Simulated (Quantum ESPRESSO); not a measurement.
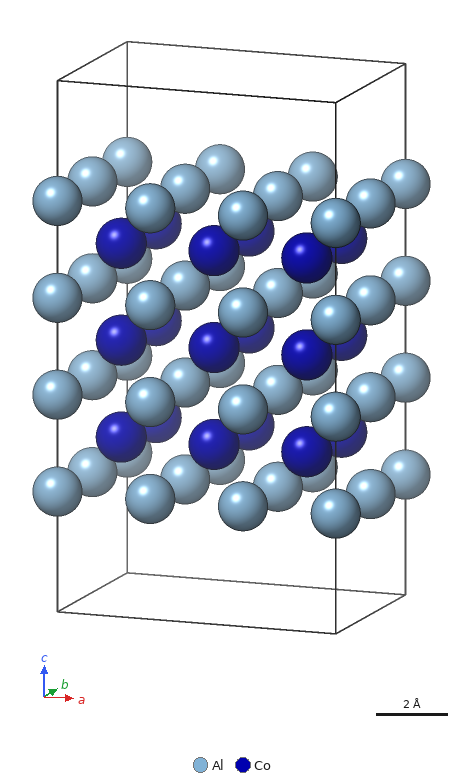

Figure 1. The structure (spheres-only view of the 3 × 2 repeat of the cell, with the vacuum cut short, seen slightly off an axis).

**Run report: Al4Co3, workfunction calculation (part 1 of 2)**

Al4Co3 (slab, 7 atoms in the cell), computed with Kohn-Sham DFT of a periodic cell, PBE, PseudoDojo 0.4.1 SR PBE standard, spin-polarised (Quantum ESPRESSO 7.5).

The structure derives from a Materials Project entry.

Input:
```
&CONTROL
  calculation = 'scf'
  prefix = 'pwscf'
  outdir = './tmp'
  pseudo_dir = './pseudo'
  tprnfor = .true.
  disk_io = 'low'
/
&SYSTEM
  ibrav = 0
  celldm(1) = 8
  nat = 7
  ntyp = 2
  ecutwfc = 96
  nbnd = 45
  occupations = 'smearing'
  smearing = 'fd'
  degauss = 0.00367493
  nspin = 2
  starting_magnetization(1) = 0
  starting_magnetization(2) = 0.1176
/
&ELECTRONS
  conv_thr = 7d-09
  electron_maxstep = 150
  mixing_beta = 0.3
  mixing_mode = 'local-TF'
/
ATOMIC_SPECIES
Al    26.9815 Al.upf
Co    58.9332 Co.upf
CELL_PARAMETERS alat
  0.6659874877238   0.0000000000000   0.0000000000000
  0.0000000000000   0.6659874877238   0.0000000000000
  0.0000000000000   0.0000000000000   5.5411989468449
ATOMIC_POSITIONS crystal
Al     0.0000000000    0.0000000000    0.3197174941
Co     0.5000000000    0.5000000000    0.3798116628
Al     0.0000000000    0.0000000000    0.4399058314
Co     0.5000000000    0.5000000000    0.5000000000
Al     0.0000000000    0.0000000000    0.5600941686
Co     0.5000000000    0.5000000000    0.6201883372
Al     0.0000000000    0.0000000000    0.6802825059
K_POINTS automatic
9 9 1 0 0 0
```

File pp_density.in:
```
&INPUTPP
  prefix = 'pwscf'
  outdir = './tmp'
  filplot = 'density.dat'
  plot_num = 0
/
&PLOT
  nfile = 1
  filepp(1) = 'density.dat'
  iflag = 3
  output_format = 6
  fileout = 'density.cube'
/
```

File pp_potential.in:
```
&INPUTPP
  prefix = 'pwscf'
  outdir = './tmp'
  filplot = 'potential.dat'
  plot_num = 11
/
&PLOT
  nfile = 1
  filepp(1) = 'potential.dat'
  iflag = 3
  output_format = 6
  fileout = 'potential.cube'
/
```

File pp_spin.in:
```
&INPUTPP
  prefix = 'pwscf'
  outdir = './tmp'
  filplot = 'spin.dat'
  plot_num = 6
/
&PLOT
  nfile = 1
  filepp(1) = 'spin.dat'
  iflag = 3
  output_format = 6
  fileout = 'spin.cube'
/
```

File pp_elf.in:
```
&INPUTPP
  prefix = 'pwscf'
  outdir = './tmp'
  filplot = 'elf.dat'
  plot_num = 8
/
&PLOT
  nfile = 1
  filepp(1) = 'elf.dat'
  iflag = 3
  output_format = 6
  fileout = 'elf.cube'
/
```

Machine: 2 threads of Arm Neoverse V2, 24 GiB of memory available, shared host.

Run as:
```bash
OMP_NUM_THREADS=1 mpirun -n 2 pw.x -nk 2 -in pw.in > pw.out
OMP_NUM_THREADS=1 mpirun -n 1 pp.x -in pp_density.in > pp_density.out
OMP_NUM_THREADS=1 mpirun -n 1 pp.x -in pp_potential.in > pp_potential.out
OMP_NUM_THREADS=1 mpirun -n 1 pp.x -in pp_spin.in > pp_spin.out
OMP_NUM_THREADS=1 mpirun -n 1 pp.x -in pp_elf.in > pp_elf.out
```

Log:
```
This program is part of the open-source Quantum ESPRESSO suite
     for quantum simulation of materials; please cite
         "P. Giannozzi et al., J. Phys.:Condens. Matter 21 395502 (2009);
         "P. Giannozzi et al., J. Phys.:Condens. Matter 29 465901 (2017);
         "P. Giannozzi et al., J. Chem. Phys. 152 154105 (2020);
          URL
     in publications or presentations arising from this work. More details at

     Message from routine setup:
     using ibrav=0 with symmetry is DISCOURAGED, use correct ibrav instead

     K-points division:     npool     =       2
     Subspace diagonalization in iterative solution of the eigenvalue problem:
     a serial algorithm will be used

     G-vector sticks info
     --------------------
     sticks:   dense  smooth     PW     G-vecs:    dense   smooth      PW
     Sum         869     869    241               160097   160097   24749

     Using Slab Decomposition

     bravais-lattice index     =            0
     lattice parameter (alat)  =       8.0000  a.u.
     unit-cell volume          =    1258.3627 (a.u.)^3
     number of atoms/cell      =            7
     number of atomic types    =            2
     number of electrons       =        63.00
     number of Kohn-Sham states=           45
     kinetic-energy cutoff     =      96.0000  Ry
     charge density cutoff     =     384.0000  Ry
     scf convergence threshold =      7.0E-09
     mixing beta               =       0.3000
     number of iterations used =            8  local-TF  mixing
     Exchange-correlation= PBE
                           (   1   4   3   4   0   0   0)

     celldm(1)=   8.000000  celldm(2)=   0.000000  celldm(3)=   0.000000
     celldm(4)=   0.000000  celldm(5)=   0.000000  celldm(6)=   0.000000

     crystal axes: (cart. coord. in units of alat)
               a(1) = (   0.665987   0.000000   0.000000 )
               a(2) = (   0.000000   0.665987   0.000000 )
               a(3) = (   0.000000   0.000000   5.541199 )

     reciprocal axes: (cart. coord. in units 2 pi/alat)
               b(1) = (  1.501530  0.000000  0.000000 )
               b(2) = (  0.000000  1.501530  0.000000 )
               b(3) = (  0.000000  0.000000  0.180466 )

     PseudoPot. # 1 for Al read from file:
     Al.upf
     Pseudo is Norm-conserving + core correction, Zval =  3.0
     Generated using ONCVPSP code by D. R. Hamann
     Using radial grid of 1876 points,  6 beta functions with:
                l(1) =   0
                l(2) =   0
                l(3) =   1
                l(4) =   1
                l(5) =   2
                l(6) =   2

     PseudoPot. # 2 for Co read from file:
     Co.upf
     Pseudo is Norm-conserving + core correction, Zval = 17.0
     Generated using ONCVPSP code by D. R. Hamann
     Using radial grid of 1388 points,  6 beta functions with:
                l(1) =   0
                l(2) =   0
                l(3) =   1
                l(4) =   1
                l(5) =   2
                l(6) =   2

     atomic species   valence    mass     pseudopotential
     Al                3.00    26.98150     Al( 1.00)
     Co               17.00    58.93320     Co( 1.00)

     Starting magnetic structure
     atomic species   magnetization
     Al              0.000
     Co              0.118

     16 Sym. Ops., with inversion, found

   Cartesian axes

     site n.     atom                  positions (alat units)
         1        Al     tau(   1) = (   0.0000000   0.0000000   1.7716182  )
         2        Co     tau(   2) = (   0.3329937   0.3329937   2.1046120  )
         3        Al     tau(   3) = (   0.0000000   0.0000000   2.4376057  )
         4        Co     tau(   4) = (   0.3329937   0.3329937   2.7705995  )
         5        Al     tau(   5) = (   0.0000000   0.0000000   3.1035932  )
         6        Co     tau(   6) = (   0.3329937   0.3329937   3.4365870  )
         7        Al     tau(   7) = (   0.0000000   0.0000000   3.7695807  )

     number of k points=    15  Fermi-Dirac smearing, width (Ry)=  0.0037
                       cart. coord. in units 2pi/alat
        k(    1) = (   0.0000000   0.0000000   0.0000000), wk =   0.0123457
        k(    2) = (   0.0000000   0.1668366   0.0000000), wk =   0.0493827
        k(    3) = (   0.0000000   0.3336733   0.0000000), wk =   0.0493827
        k(    4) = (   0.0000000   0.5005099   0.0000000), wk =   0.0493827
        k(    5) = (   0.0000000   0.6673465   0.0000000), wk =   0.0493827
        k(    6) = (   0.1668366   0.1668366   0.0000000), wk =   0.0493827
        k(    7) = (   0.1668366   0.3336733   0.0000000), wk =   0.0987654
        k(    8) = (   0.1668366   0.5005099   0.0000000), wk =   0.0987654
        k(    9) = (   0.1668366   0.6673465   0.0000000), wk =   0.0987654
        k(   10) = (   0.3336733   0.3336733   0.0000000), wk =   0.0493827
        k(   11) = (   0.3336733   0.5005099   0.0000000), wk =   0.0987654
        k(   12) = (   0.3336733   0.6673465   0.0000000), wk =   0.0987654
        k(   13) = (   0.5005099   0.5005099   0.0000000), wk =   0.0493827
        k(   14) = (   0.5005099   0.6673465   0.0000000), wk =   0.0987654
        k(   15) = (   0.6673465   0.6673465   0.0000000), wk =   0.0493827

     Dense  grid:   160097 G-vectors     FFT dimensions: (  36,  36, 288)

     Generating pointlists ...
     new r_m :   0.2379 (alat units)  1.9033 (a.u.) for type    1
     new r_m :   0.2379 (alat units)  1.9033 (a.u.) for type    2

     Initial potential from superposition of free atoms

     starting charge      62.9893, renormalised to      63.0000

     negative rho (up, down):  9.401E-06 7.493E-06
     Starting wfcs are   46 randomized atomic wfcs

     Self-consistent Calculation

     iteration #  1     ecut=    96.00 Ry     beta= 0.30
     Davidson diagonalization with overlap
     ethr =  1.00E-02,  avg # of iterations =  7.2

     total energy              =    -937.02743417 Ry
     estimated scf accuracy    <       4.71898039 Ry

     total magnetization       =     1.64 Bohr mag/cell
     absolute magnetization    =     2.05 Bohr mag/cell

     iteration #  2     ecut=    96.00 Ry     beta= 0.30
     Davidson diagonalization with overlap
     ethr =  7.49E-03,  avg # of iterations =  1.0

     total energy              =    -936.94433567 Ry
     estimated scf accuracy    <       2.35813667 Ry

     total magnetization       =     1.68 Bohr mag/cell
     absolute magnetization    =     2.26 Bohr mag/cell

     iteration #  3     ecut=    96.00 Ry     beta= 0.30
     Davidson diagonalization with overlap
     ethr =  3.74E-03,  avg # of iterations =  1.1

     total energy              =    -936.87875013 Ry
     estimated scf accuracy    <       0.78101192 Ry

     total magnetization       =     1.45 Bohr mag/cell
     absolute magnetization    =     2.11 Bohr mag/cell

     iteration #  4     ecut=    96.00 Ry     beta= 0.30
     Davidson diagonalization with overlap
     ethr =  1.24E-03,  avg # of iterations =  4.5

     total energy              =    -936.92434667 Ry
     estimated scf accuracy    <       0.06700184 Ry

     total magnetization       =     1.30 Bohr mag/cell
     absolute magnetization    =     1.80 Bohr mag/cell

     iteration #  5     ecut=    96.00 Ry     beta= 0.30
     Davidson diagonalization with overlap
     ethr =  1.06E-04,  avg # of iterations =  7.3

     total energy              =    -936.92200710 Ry
     estimated scf accuracy    <       0.03847287 Ry

     total magnetization       =     1.27 Bohr mag/cell
     absolute magnetization    =     1.72 Bohr mag/cell

     iteration #  6     ecut=    96.00 Ry     beta= 0.30
     Davidson diagonalization with overlap
     ethr =  6.11E-05,  avg # of iterations =  3.3

     negative rho (up, down):  2.328E-06 8.121E-06

     total energy              =    -936.91311343 Ry
     estimated scf accuracy    <       0.05447018 Ry

     total magnetization       =     1.36 Bohr mag/cell
     absolute magnetization    =     1.74 Bohr mag/cell

     iteration #  7     ecut=    96.00 Ry     beta= 0.30
     Davidson diagonalization with overlap
     ethr =  6.11E-05,  avg # of iterations =  6.3

     total energy              =    -936.91653774 Ry
     estimated scf accuracy    <       0.02316064 Ry

     total magnetization       =     1.36 Bohr mag/cell
     absolute magnetization    =     1.64 Bohr mag/cell

     iteration #  8     ecut=    96.00 Ry     beta= 0.30
     Davidson diagonalization with overlap
     ethr =  3.68E-05,  avg # of iterations =  1.7

     negative rho (up, down):  5.298E-05 4.681E-03

     total energy              =    -936.91512186 Ry
     estimated scf accuracy    <       0.02241140 Ry

     total magnetization       =     1.38 Bohr mag/cell
     absolute magnetization    =     1.67 Bohr mag/cell

     iteration #  9     ecut=    96.00 Ry     beta= 0.30
     Davidson diagonalization with overlap
     ethr =  3.56E-05,  avg # of iterations =  5.4

     negative rho (up, down):  1.191E-03 5.471E-03

     total energy              =    -936.91562818 Ry
     estimated scf accuracy    <       0.02178619 Ry

     total magnetization       =     1.35 Bohr mag/cell
     absolute magnetization    =     1.68 Bohr mag/cell

     iteration # 10     ecut=    96.00 Ry     beta= 0.30
     Davidson diagonalization with overlap
     ethr =  3.46E-05,  avg # of iterations =  1.8

     negative rho (up, down):  6.557E-03 8.552E-03

     total energy              =    -936.91373729 Ry
     estimated scf accuracy    <       0.02337802 Ry

     total magnetization       =     1.36 Bohr mag/cell
     absolute magnetization    =     1.69 Bohr mag/cell

     iteration # 11     ecut=    96.00 Ry     beta= 0.30
     Davidson diagonalization with overlap
     ethr =  3.46E-05,  avg # of iterations =  6.3

     negative rho (up, down):  6.305E-03 8.304E-03

     total energy              =    -936.91404328 Ry
     estimated scf accuracy    <       0.00752393 Ry

     total magnetization       =     1.31 Bohr mag/cell
     absolute magnetization    =     1.65 Bohr mag/cell

     iteration # 12     ecut=    96.00 Ry     beta= 0.30
     Davidson diagonalization with overlap
     ethr =  1.19E-05,  avg # of iterations =  4.5

     negative rho (up, down):  1.257E-03 1.862E-03

     total energy              =    -936.91395963 Ry
     estimated scf accuracy    <       0.00121069 Ry

     total magnetization       =     1.29 Bohr mag/cell
     absolute magnetization    =     1.64 Bohr mag/cell

     iteration # 13     ecut=    96.00 Ry     beta= 0.30
     Davidson diagonalization with overlap
     ethr =  1.92E-06,  avg # of iterations =  6.9

     negative rho (up, down):  8.651E-04 1.286E-03

     total energy              =    -936.91409653 Ry
     estimated scf accuracy    <       0.00018735 Ry

     total magnetization       =     1.27 Bohr mag/cell
     absolute magnetization    =     1.60 Bohr mag/cell

     iteration # 14     ecut=    96.00 Ry     beta= 0.30
     Davidson diagonalization with overlap
     ethr =  2.97E-07,  avg # of iterations =  2.0

     negative rho (up, down):  2.216E-04 2.812E-04

     total energy              =    -936.91411404 Ry
     estimated scf accuracy    <       0.00003131 Ry

     total magnetization       =     1.26 Bohr mag/cell
     absolute magnetization    =     1.59 Bohr mag/cell

     iteration # 15     ecut=    96.00 Ry     beta= 0.30
     Davidson diagonalization with overlap
     ethr =  4.97E-08,  avg # of iterations =  6.1

     negative rho (up, down):  1.128E-04 1.291E-04

     total energy              =    -936.91413151 Ry
     estimated scf accuracy    <       0.00002845 Ry

     total magnetization       =     1.25 Bohr mag/cell
     absolute magnetization    =     1.58 Bohr mag/cell

     iteration # 16     ecut=    96.00 Ry     beta= 0.30
     Davidson diagonalization with overlap
     ethr =  4.52E-08,  avg # of iterations =  3.6

     negative rho (up, down):  1.571E-04 1.639E-04

     total energy              =    -936.91413560 Ry
     estimated scf accuracy    <       0.00000460 Ry

     total magnetization       =     1.25 Bohr mag/cell
     absolute magnetization    =     1.57 Bohr mag/cell

     iteration # 17     ecut=    96.00 Ry     beta= 0.30
     Davidson diagonalization with overlap
     ethr =  7.31E-09,  avg # of iterations =  2.4

     negative rho (up, down):  1.348E-04 1.362E-04

     total energy              =    -936.91413369 Ry
     estimated scf accuracy    <       0.00000236 Ry

     total magnetization       =     1.25 Bohr mag/cell
     absolute magnetization    =     1.57 Bohr mag/cell

     iteration # 18     ecut=    96.00 Ry     beta= 0.30
     Davidson diagonalization with overlap
     ethr =  3.75E-09,  avg # of iterations =  2.8

     negative rho (up, down):  4.799E-05 4.897E-05

     total energy              =    -936.91413844 Ry
     estimated scf accuracy    <       0.00000068 Ry

     total magnetization       =     1.24 Bohr mag/cell
     absolute magnetization    =     1.56 Bohr mag/cell

     iteration # 19     ecut=    96.00 Ry     beta= 0.30
     Davidson diagonalization with overlap
     ethr =  1.08E-09,  avg # of iterations =  2.5

     negative rho (up, down):  2.923E-06 3.832E-06

     total energy              =    -936.91413827 Ry
     estimated scf accuracy    <       0.00000045 Ry

     total magnetization       =     1.24 Bohr mag/cell
     absolute magnetization    =     1.56 Bohr mag/cell

     iteration # 20     ecut=    96.00 Ry     beta= 0.30
     Davidson diagonalization with overlap
     ethr =  7.07E-10,  avg # of iterations =  4.0

     negative rho (up, down):  0.000E+00 1.564E-07

     total energy              =    -936.91413846 Ry
     estimated scf accuracy    <       0.00000007 Ry

     total magnetization       =     1.24 Bohr mag/cell
     absolute magnetization    =     1.55 Bohr mag/cell

     iteration # 21     ecut=    96.00 Ry     beta= 0.30
     Davidson diagonalization with overlap
     ethr =  1.11E-10,  avg # of iterations =  2.2

     total energy              =    -936.91413849 Ry
     estimated scf accuracy    <       0.00000001 Ry

     total magnetization       =     1.24 Bohr mag/cell
     absolute magnetization    =     1.55 Bohr mag/cell

     iteration # 22     ecut=    96.00 Ry     beta= 0.30
     Davidson diagonalization with overlap
     ethr =  1.65E-11,  avg # of iterations =  3.2

     Magnetic moment per site  (integrated on atomic sphere of radius R)
     atom   1 (R=0.238)  charge=  1.0819  magn=  0.0276
     atom   2 (R=0.238)  charge= 15.6660  magn=  0.4945
     atom   3 (R=0.238)  charge=  1.2438  magn= -0.0145
     atom   4 (R=0.238)  charge= 15.6721  magn=  0.0957
     atom   5 (R=0.238)  charge=  1.2438  magn= -0.0145
     atom   6 (R=0.238)  charge= 15.6660  magn=  0.4945
     atom   7 (R=0.238)  charge=  1.0819  magn=  0.0276

     End of self-consistent calculation

 ------ SPIN UP ------------

          k = 0.0000 0.0000 0.0000 ( 20095 PWs)   bands (ev):

   -90.8384 -90.8384 -90.5400 -54.1500 -54.1500 -54.1500 -54.1500 -54.1157
   -54.1145 -53.8721 -53.8039 -53.8039  -6.7527  -5.9388  -4.6012  -2.9585
    -1.1956   0.1839   0.9027   0.9675   1.0508   1.5479   2.5233   2.5233
     2.7245   2.7245   3.2021   3.2021   3.2553   3.2620   3.4424   3.4552
     3.5105   5.1980   7.0050   7.5331   8.4057   8.9502  10.6825  10.6825
    10.6856  11.5604  11.5604  11.5817  13.0267

          k = 0.0000 0.1668 0.0000 ( 20039 PWs)   bands (ev):

   -90.8380 -90.8380 -90.5396 -54.1556 -54.1556 -54.1496 -54.1496 -54.1151
   -54.1140 -53.8716 -53.8095 -53.8034  -6.5147  -5.7052  -4.3784  -2.7893
    -0.9918   0.3191   0.9558   0.9949   1.0738   1.5747   2.3731   2.5459
     2.5532   2.7435   3.0471   3.1374   3.1388   3.2270   3.3963   3.5532
     3.6233   5.3734   7.2010   7.7579   8.5864   8.7120   9.1877   9.4798
    10.4576  10.9239  11.0065  11.4917  11.8656

          k = 0.0000 0.3337 0.0000 ( 20005 PWs)   bands (ev):

   -90.8370 -90.8369 -90.5386 -54.1697 -54.1697 -54.1484 -54.1484 -54.1138
   -54.1126 -53.8702 -53.8237 -53.8022  -5.8118  -5.0165  -3.7259  -2.3088
    -0.4130   0.6846   0.8324   1.0321   1.1745   1.5526   2.0727   2.2784
     2.6032   2.7003   2.7906   2.8614   2.8733   3.1291   3.2647   3.7236
     4.0108   5.7072   6.2940   6.5561   8.0358   8.0525   8.5827   9.4038
     9.5555   9.8528  11.3484  11.6745  11.9004

          k = 0.0000 0.5005 0.0000 ( 19946 PWs)   bands (ev):

   -90.8358 -90.8358 -90.5374 -54.1856 -54.1856 -54.1471 -54.1471 -54.1122
   -54.1111 -53.8687 -53.8398 -53.8009  -4.6795  -3.9132  -2.6993  -1.6229
     0.0314   0.3816   0.4794   1.1869   1.2861   1.4231   1.7849   2.1685
     2.4105   2.5767   2.5918   2.6751   2.8176   2.8832   3.3108   3.8765
     4.3217   4.6213   4.7520   5.1529   7.7628   7.8705   8.8417   9.0941
     9.6749  10.6477  10.9269  10.9594  12.6465

          k = 0.0000 0.6673 0.0000 ( 20010 PWs)   bands (ev):

   -90.8350 -90.8350 -90.5366 -54.1961 -54.1960 -54.1463 -54.1462 -54.1112
   -54.1101 -53.8677 -53.8503 -53.8000  -3.1916  -2.4959  -1.5452  -1.4036
    -1.0685  -0.7397   0.1680   1.4916   1.4980   1.6218   1.6221   2.0172
     2.2987   2.4061   2.4270   2.6761   2.7167   2.8944   3.3414   3.8958
     3.9697   4.0375   4.1796   4.4239   7.2379   7.7320   8.9757   9.0327
    10.5308  10.7340  11.2019  12.1662  12.1880

          k = 0.1668 0.1668 0.0000 ( 20015 PWs)   bands (ev):
```

Time and hardware: the Quantum ESPRESSO run behind this needed 7 min of wall time on 2 MPI ranks of Arm Neoverse V2. The machine was shared, so the time is rough.
